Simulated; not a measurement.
**Run report: CH₅LiSSi, single-point calculation**

The run: single-point calculation of CH₅LiSSi. Method and program: RKS B3LYP-D4/def2-TZVPP.

The geometry comes from this level: PBE0-D4/def2-TZVP.

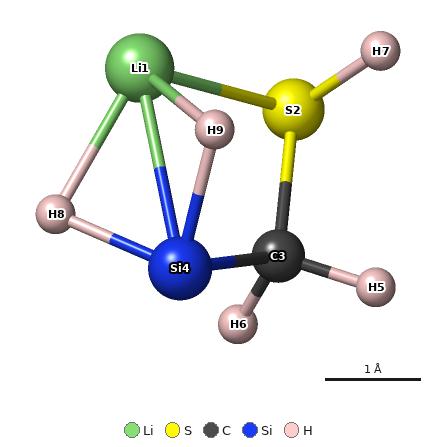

Figure 1. The structure as given in the input (ball-and-stick view, seen at a tilt; atoms are numbered from 1 in the order of the input). Sticks mark near contacts.

### The input
```yaml
crystal:
  periodic: [false, false, false]
  atoms:
    - {symbol: Li, position_ang: [-1.523270, 0.762206, -0.687504]}
    - {symbol: S, position_ang: [0.365775, 2.085177, -0.953119]}
    - {symbol: C, position_ang: [0.925992, 0.521528, -0.117413]}
    - {symbol: Si, position_ang: [-0.284309, -0.863669, 0.600977]}
    - {symbol: H, position_ang: [1.608338, 0.845724, 0.670964]}
    - {symbol: H, position_ang: [1.550154, 0.048975, -0.881802]}
    - {symbol: H, position_ang: [0.039417, 2.762556, 0.161115]}
    - {symbol: H, position_ang: [-1.070567, -1.009317, -0.755520]}
    - {symbol: H, position_ang: [-1.364151, 0.178026, 1.075460]}
basis:
  gaussian: {orbitals: def2-TZVPP}
hamiltonian: {xc: {name: B3LYP}, dispersion: d4}
```

Launch command:
```bash
dft run in.yaml --threads 2 --pin off --events-out ev --progress --plain --max-ram 4352MiB
```

### The program's output
```
Functional definition: B3LYP
  name "B3LYP"
  cite "Stephens, Devlin, Chabalowski & Frisch, J. Phys. Chem. 98, 11623 (1994) doi:10.1021/j100096a001"
  cite "Becke, Phys. Rev. A 38, 3098 (1988) doi:10.1103/PhysRevA.38.3098"
  cite "Lee, Yang & Parr, Phys. Rev. B 37, 785 (1988) doi:10.1103/PhysRevB.37.785"
  cite "Vosko, Wilk & Nusair, Can. J. Phys. 58, 1200 (1980) doi:10.1139/p80-159"
  parameter a0 = 0.2
  parameter ax = 0.72
  parameter ac = 0.81
  exchange = (1 - a0 - ax)*slater_x + ax*b88_x + a0*exact_x
  correlation = (1 - ac)*vwn_rpa_c + ac*lyp_c
1207 factors; their error is unknown
mean field evaluation 1: about -20031.6787 eV, gradient 5.2e1 eV
mean field evaluation 2: about -20021.2002 eV, gradient 7.7e1 eV
mean field evaluation 4: about -20038.4596 eV, gradient 3.1e0 eV
mean field evaluation 8: about -20038.4833 eV, gradient 2.8e-2 eV
mean field evaluation 16: about -20038.4946 eV, gradient 7.7e-5 eV
mean field -20038.49462412 eV, -736.4010948570 hartree, gradient 7.7e-5 eV, S^2 0.000000; 0 other end points of the search recorded, 0 dependent functions left out
reference -20038.49489182 eV, -736.4011046946 hartree; 22, 22 occupied and 182, 182 virtual orbitals, 1207 factors
Total energy: -20038.81910958 eV, -736.4130194777 hartree
```

### Summary

| quantity | value |
| --- | --- |
| outcome | converged |
| total energy | −20038.8191 eV |
| mean-field energy | −20038.4949 eV |
| dispersion energy | −0.3242 eV |
| SCF solution under orbital rotations | stable |
| hardware | 2 threads of Intel Xeon, 15 GiB of memory available, shared host |
| wall time | 1.9 s (CPU time 3.6 s) |
| peak memory | 0.41 GiB |
